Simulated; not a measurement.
# P_B in BP (F-43m): charge-transition levels and formation energies, part 2 of 2

Aim: at which Fermi levels does P_B in BP (F-43m) change its charge? The model is a cell of 54 host atoms with 1 B taken out and 1 P put in.

Place-levels on r2SCAN runs: charge-transition levels and formation energies with image-charge correction and potential alignment at the atomic sites.

So far. Step 3 (place-levels, r2SCAN): Under r2SCAN the gap is 1.41 eV, (+2/+1) 0.61, (+1/0) 1.10, (0/−1) 1.50 (outside the gap) (with band filling), (−1/−2) 1.46 (outside the gap) (with band filling) eV.

## (4) Levels against the band edges, PBEsol

Level of this step: place-levels on PBEsol runs: charge-transition levels and formation energies with image-charge correction and potential alignment at the atomic sites.

PBEsol on the same structure is run to see how far the result rests on the functional, though not on the errors that semilocal functionals share.

Contents of qm2.pbesol/input.yaml:

```yaml
crystal:
  checkpoint: "../qm2.relax.run"
  host: checkpoint
total_charge: -2
basis:
  ecutwfc: 420
  xc_grid: 2
hamiltonian:
  xc: pbesol
kpoints:
  mp_grid: { grid: [2, 2, 2], shift: [0.5, 0.5, 0.5] }
scf:
  occupations: { method: fermi_dirac, width: 0.01 }
  max_iter: 60
output:
  forces: true
  eigenvalues: true
  charged_corrections:
    epsilon: 9.31
    static_epsilon: 9.42
    defect_position: [0.666667, 0.333333, 0.666667]
  eigenstates: { localisation: true }
  populations: true
checkpoint:
  write: "../qm2.pbesol.run"
  compress: false
  write_wavefunctions: false
  write_every: 100000
```

Elapsed: 30 s, on 4 threads of Arm Neoverse V1, shared host; peak memory 2.1 GiB; 1.9 min of CPU time.

Contents of levels.pbesol.yaml:

```yaml
host:
  run: host.pbesol.run
states: [qm2.pbesol.run, qm1_M1.pbesol.run, q0.pbesol.run, qp1_M1.pbesol.run, qp2.pbesol.run, qm2_M2.pbesol.run, q0_M2.pbesol.run]
geometry_from:
  qm2.pbesol.run: qm2.relax.run
  qm1_M1.pbesol.run: qm1_M1.relax.run
  q0.pbesol.run: q0.relax.run
  qp1_M1.pbesol.run: qp1_M1.relax.run
  qp2.pbesol.run: qp2.relax.run
  qm2_M2.pbesol.run: qm2_M2.relax.run
  q0_M2.pbesol.run: q0_M2.relax.run
  host.pbesol.run: host.relax.run
chemical_potentials:
  B:
    energy: -152.668189
    dataset: "<sha256 of the dataset>"
  P:
    energy: -740.035931
    dataset: <sha256 of the dataset>
```

On the command line:

```console
$ dft place-levels levels.pbesol.yaml -- --threads 4 --pin off --max-ram 7536MiB
```

Numbers of over 12 decimals in the logs are rounded to 6 here.

Output:

```text
(+2/+1) 0.354 eV above the valence edge, 0.773 eV under the conduction edge
(+1/0) 0.809 eV above the valence edge, 0.319 eV under the conduction edge
[...]
formation energy of charge +2: +2.064 eV with the Fermi level at the valence edge
formation energy of charge +1: +2.418 eV with the Fermi level at the valence edge
formation energy of charge 0: +3.228 eV with the Fermi level at the valence edge
formation energy of charge -1: +4.355 eV with the Fermi level at the valence edge
formation energy of charge -2: +5.483 eV with the Fermi level at the valence edge
  edges by pbesol, gap 1.128 eV; the host is sampled to repeats of 19.25 Å
[... the lines on each state left out ...]
```

Wall time 0.51 s (4 threads).

Under PBEsol the gap is 1.13 eV, (+2/+1) 0.35, (+1/0) 0.81, (0/−1) 1.13 (with band filling), (−1/−2) 1.13 (with band filling) eV; the stage before (r2SCAN) gave a gap of 1.41 eV and levels within 0.37 eV of these.

## (5) Another choice

A choice is tested by changing it alone.

levels.try0.yaml is levels.point.yaml with these lines changed:

```diff
-epsilon: 9.31
-static_epsilon: 9.42
+epsilon: 12.38
+static_epsilon: 12.53
```

On the command line:

```console
$ dft place-levels levels.try0.yaml -- --threads 4 --pin off --max-ram 7536MiB
```

Output:

```text
(+2/+1) 0.740 eV above the valence edge, 0.668 eV under the conduction edge
(+1/0) 1.144 eV above the valence edge, 0.264 eV under the conduction edge
[...]
formation energy of charge +2: +2.042 eV with the Fermi level at the valence edge
formation energy of charge +1: +2.782 eV with the Fermi level at the valence edge
formation energy of charge 0: +3.926 eV with the Fermi level at the valence edge
formation energy of charge -1: +5.422 eV with the Fermi level at the valence edge
formation energy of charge -2: +6.880 eV with the Fermi level at the valence edge
vertical -2 to 0: no energy, since no alignment is typed
vertical -1 to 0: no energy, since no alignment is typed
vertical +1 to 0: no energy, since no alignment is typed
vertical +2 to 0: no energy, since no alignment is typed
vertical -2 to 0: no energy, since no alignment is typed
  edges by r2scan, gap 1.408 eV; the host is sampled to repeats of 19.25 Å
[... the lines on each state left out ...]
```

Elapsed: 0.95 s, on 4 threads of Arm Neoverse V1, shared host.

The change: dielectric constants a third too high.

Levels in eV above the valence top; the changed ones are not the defect's:

```tsv
	gap (eV)	(+2/+1)	(+1/0)	(0/−1)	(−1/−2)
changed	1.41	0.74	1.14	1.50	1.46
as set up	1.41	0.61	1.10	1.50	1.46
```

The largest shift is 0.13 eV, band-filling terms included.

## (6) Cost and result

Levels between neighbouring charges, in eV above each run's own valence top:

```tsv
	gap (eV)	(+2/+1)	(+1/0)	(0/−1)	(−1/−2)	CPU time a state at this stage (restarts are quicker than cold starts)
r2SCAN, 2×2×2 shifted mesh	1.41	0.61	1.10	1.50	1.46	3.2 min
PBEsol on r2SCAN structures, 2×2×2 shifted mesh	1.13	0.35	0.81	1.13	1.13	3.7 min
```

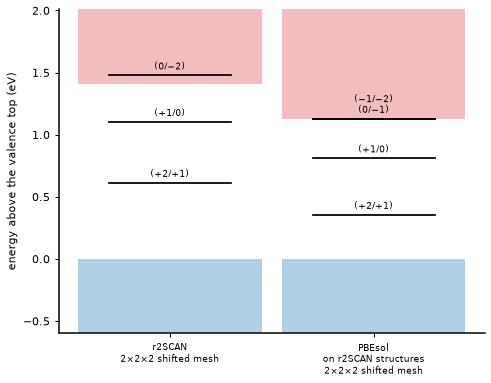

Levels between stable charges at each rung, each against its own band edges (shaded).

## (7) Summary of results

```yaml
gap_of_the_host: 1.41 eV (r2SCAN)
level_plus_2_plus_1: 0.61 eV above the valence top
level_plus_1_over_0: 1.10 eV above the valence top
level_0_minus_1: 1.50 eV above the valence top, past the conduction bottom, not a change between lowest states (2.05 eV above the valence top without the band-filling term)
level_minus_1_minus_2: 1.46 eV above the valence top, past the conduction bottom, not a change between lowest states (2.51 eV above the valence top without the band-filling term)
lowest_of_the_charges_placed_just_above_the_valence_top_0p02_ev: +2
lowest_of_the_charges_placed_just_below_the_conduction_bottom_0p02_ev: 0
lowest_formation_energy_at_mid_gap_of_the_charges_run_elemental_references: 3.53 eV
```

In words: Of the charges placed (−2, −1, 0, +1 and +2), the lowest changes at 0.61 eV (+2/+1) and 1.10 eV (+1/0) above the valence top, in a gap of 1.41 eV. (+2/+1) and (+1/0) lie nearer to a band edge than the share of the finite-size correction in them (0.85 and 0.44 eV), and that correction holds for a localised charge alone. Charges above +2 were not placed, so these runs say nothing of levels that involve them. States placed: +2 at 0 μB; +1 at 1 μB; 0 at 0 μB and 2 μB; −1 at 1 μB; −2 at 0 μB and 2 μB. Other spin states or structures, where not listed, weren't placed. The program finds carriers beyond a band edge of the host and adds a band-filling term at charge −2 (-1.60 eV) and −1 (-0.55 eV); steps to such a charge show no bound level, and a defect level inside a band would be read the same way. The program doubts the alignment of potentials for at least one state, a sign that the cell is small. Limits: r2SCAN makes the gap too small and tends to spread out bound carriers.

[Logs are printed without paths, hosts, clocks, repeated set-up lines and the standing remarks that a program may print on its own settings, such as how far it seeks lower states.]

[Hosts, paths, dates, database ids (printed as entryN), source tags and the programs' standing remarks are cut or masked in the printed files.]

[Where a table of states has a column of steps, it counts the stored structures, which are thinned; the runs took as many ionic steps or more.]

[A defect's name tells the site on which it was built; relaxed atoms can leave that site.]

[For some hosts the program warned that the k-mesh of the response run may be too coarse for force constants and the static dielectric constant; such warnings are not shown here.]
